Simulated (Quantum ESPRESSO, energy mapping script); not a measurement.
# MnS (Browneite): a spin model with pencil and paper

Given the energies of a few magnetic orders of MnS (Browneite), solve for the couplings by hand and predict the energy of an order left out.

Calculated with Quantum ESPRESSO 7.5; PBE with U = 5 eV on Mn d, ortho-atomic projectors; plane waves, U on orthogonalised atomic orbitals unless named otherwise, collinear spin, no spin–orbit coupling.

**1. Set-up**

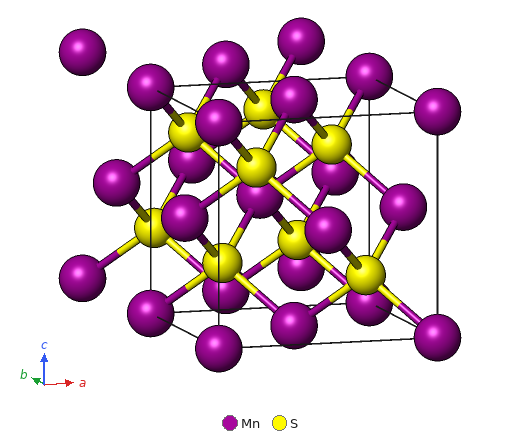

The starting structure, seen slightly off an axis (manganese purple, sulfur yellow). 1×2×1 cells are drawn. This picture shows the conventional cell, with its axes. Bonds to atoms that aren't drawn are left out. Some periodic images of atoms are drawn too.

The potential files are GBRV's for PBE; pw.x takes the functional from them.

**2. Two of the runs**

The parallel order and one order with opposed moments, in one cell and on one mesh:

pw.in reads:

```
&control
  calculation = 'scf'
  prefix = 'pw'
  outdir = './tmp/'
  pseudo_dir = './pseudo/'
  verbosity = 'low'
/
&system
  ibrav = 0
  nat = 4
  ntyp = 2
  ecutwfc = 45
  ecutrho = 360
  nbnd = 38
  occupations = 'smearing'
  smearing = 'fd'
  degauss = 0.00367493
  nspin = 2
  starting_magnetization(1) = 0.3000
/
&electrons
  conv_thr = 1.0e-08
  electron_maxstep = 120
  mixing_beta = 0.3
  mixing_mode = 'plain'
/
ATOMIC_SPECIES
  Mn 54.9380 Mn.upf
  S 32.0600 S.upf
CELL_PARAMETERS angstrom
  0.00000000 -2.80000000 -2.80000000
  0.00000000 2.80000000 -2.80000000
  5.60000000 0.00000000 0.00000000
ATOMIC_POSITIONS crystal
  Mn 0.50000000 0.50000000 0.50000000
  Mn 0.00000000 0.00000000 0.00000000
  S 0.00000000 0.50000000 0.75000000
  S 0.50000000 0.00000000 0.25000000
K_POINTS automatic
  5 5 4 0 0 0
HUBBARD {ortho-atomic}
U Mn-3d 5
```

Launch:

```bash
$ OMP_NUM_THREADS=1 mpirun -n 4 pw.x -nk 4 -in pw.in > pw.out
```

The program printed:

```text
Program PWSCF v.7.5 starts
[...]
unit-cell volume          =     592.5578 (a.u.)^3
     number of atoms/cell      =            4
[...]
number of electrons       =        42.00
     number of Kohn-Sham states=           38
     kinetic-energy cutoff     =      45.0000  Ry
     charge density cutoff     =     360.0000  Ry
     scf convergence threshold =      1.0E-08
[...]
xc contribution           =     -70.46213193 Ry
     ewald contribution        =    -253.43760863 Ry
     Hubbard energy            =       0.09513799 Ry
     total magnetization       =    10.00 Bohr mag/cell
     absolute magnetization    =    10.00 Bohr mag/cell
     convergence has been achieved in  10 iterations
=------------------------------------------------------------------------------=
   JOB DONE.
=------------------------------------------------------------------------------=
[key lines of the parts left out:]
!    total energy              =    -470.63513209 Ry
the Fermi energy is     7.8004 ev
```

It took 17 s on 4 MPI ranks of Arm Neoverse V2, shared host; peak memory 0.46 GiB; 69 s of CPU time.

pw.in: that of step 2 with these lines changed.

```diff
@@ -10,6 +10,6 @@
   nat = 4
-  ntyp = 2
+  ntyp = 3
   ecutwfc = 45
   ecutrho = 360
-  nbnd = 38
+  nbnd = 33
   occupations = 'smearing'
@@ -19,2 +19,3 @@
   starting_magnetization(1) = 0.3000
+  starting_magnetization(2) = -0.3000
 /
@@ -27,3 +28,4 @@
 ATOMIC_SPECIES
-  Mn 54.9380 Mn.upf
+  Mn1 54.9380 Mn.upf
+  Mn2 54.9380 Mn.upf
   S 32.0600 S.upf
@@ -34,4 +36,4 @@
 ATOMIC_POSITIONS crystal
-  Mn 0.50000000 0.50000000 0.50000000
-  Mn 0.00000000 0.00000000 0.00000000
+  Mn1 0.50000000 0.50000000 0.50000000
+  Mn2 0.00000000 0.00000000 0.00000000
   S 0.00000000 0.50000000 0.75000000
@@ -41,2 +43,3 @@
 HUBBARD {ortho-atomic}
-U Mn-3d 5
+U Mn1-3d 5
+U Mn2-3d 5
```

The program printed:

```text
[banner, memory and clock lines left out]
Program PWSCF v.7.5 starts
[...]
unit-cell volume          =     592.5578 (a.u.)^3
     number of atoms/cell      =            4
[...]
number of electrons       =        42.00
     number of Kohn-Sham states=           33
     kinetic-energy cutoff     =      45.0000  Ry
     charge density cutoff     =     360.0000  Ry
[...]
The total energy is F=E-TS. E is the sum of the following terms:
     one-electron contribution =    -315.46835995 Ry
     hartree contribution      =     168.58370283 Ry
     xc contribution           =     -70.43447717 Ry
     ewald contribution        =    -253.43760863 Ry
     Hubbard energy            =       0.10960131 Ry
     total magnetization       =     0.00 Bohr mag/cell
     absolute magnetization    =     9.75 Bohr mag/cell
     convergence has been achieved in  12 iterations
[key lines of the parts left out:]
!    total energy              =    -470.64714161 Ry
the Fermi energy is     7.2773 ev
```

The job ended after 19 s (4 MPI ranks; peak memory 0.62 GiB).

At zero occupation width the energies are -6403.31718 and -6403.48058 eV for 2 Mn atoms, so ΔE = 1000 × (-6403.48058 − (-6403.31718)) / 2 = -81.70 meV a magnetic atom.

**3. The orders used, and who is opposed**

Each order is measured in this way from the parallel run of its own cell. n counts, for a mean magnetic atom, the neighbours of each shell whose moment is opposed.

| order | ΔE (meV) | n at 3.96 Å (of 12) | n at 5.60 Å (of 6) |
| --- | --- | --- | --- |
| compensated +− in cell A | -81.70 | 8 | 0 |
| compensated +− in cell B | -62.82 | 6 | 6 |
| uncompensated ++− in cell C | ? | 6.67 | 2.67 |

Wanted: the couplings, and ΔE of the order “uncompensated ++− in cell C”.

**4. The equations**

With E = −Σ J e·e over ordered pairs of unit vectors, an atom's energy is −Σ J (z − 2n), since each opposed neighbour turns +1 into −1. Against the parallel order, ΔE = 2 Σ n J:

- 16 J₁ = -81.70
- 12 J₁ + 12 J₂ = -62.82

Cramer's rule: the determinant of the left side is D = 192; with the column of each J replaced by the energies it is D₁ = -980.4 and D₂ = -24.72. So J₁ = -5.11 meV and J₂ = -0.129 meV.

**5. The order left out**

ΔE = 13.34 × (-5.11) + 5.34 × (-0.129) = -68.80 meV.

**6. Outcome**

| Quantity | Value |
| --- | --- |
| J₁, Mn–Mn at 3.96 Å | -5.11 meV |
| J₂, Mn–Mn at 5.60 Å | -0.129 meV |
| ΔE predicted for the withheld order | -68.8 meV |
| ΔE of the withheld run | -69.4 meV |

The hand solution predicts -68.80 meV and the withheld run gave -69.38 meV, a miss of 0.58 meV on a scale of 81.7 meV, so these shells carry the energies well. A least-squares fit to all 5 orders gives -5.08, -0.141 and -0.0256 meV, with a third shell at 6.86 Å that the hand model leaves out. This set was picked because its moments stay put and its equations are well conditioned; many sets are less well behaved. Shells left out of the hand model add to these values wherever the orders used reverse them, so each J is partly a sum. A fit with one more shell, at 7.92 Å, gives -5.1, -0.13, -0.022 and -0.064 meV and 155 K in mean field.

[Logs and program files are shortened in this print: banners, set-up blocks, solver, clock and traceback lines can be left out without a mark of their own.]

[Logs are printed without paths, hosts, clocks, repeated set-up lines and the standing remarks that a program may print on its own settings, such as how far it seeks lower states.]

[Hosts, paths, dates, database ids (printed as entryN), source tags and the programs' standing remarks are cut or masked in the printed files.]

[Where a cell is said to come from a database of computed structures, the database is the Materials Project.]
